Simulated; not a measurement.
# ZnGeAs₂: crystal structure

ZnGeAs₂, tetragonal, space group I4̄2d (No. 122); a = 5.654 Å and c = 11.188 Å. This is the relaxed structure, by PBEsol.

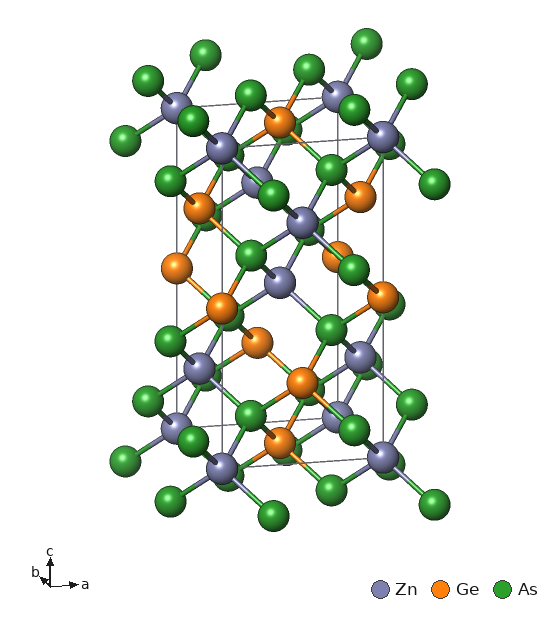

Thin lines mark the conventional cell. Atoms beyond the cell are drawn where they complete the neighbours of those inside.

**By how many As atoms is Zn surrounded, and in which shape?** Four As, at the corners of a regular tetrahedron, 2.44 Å away.

**And seen from Ge: to which atoms is it bound?** To four As.

**And seen from As: to which atoms is it bound?** To two Ge and two Zn.

The run (cell relaxation, PBEsol, ZnGeAs2, 8 atoms, k-mesh 8×8×8, cutoff 420 eV) took 66 s on 4 threads of Arm Neoverse V2, shared host.
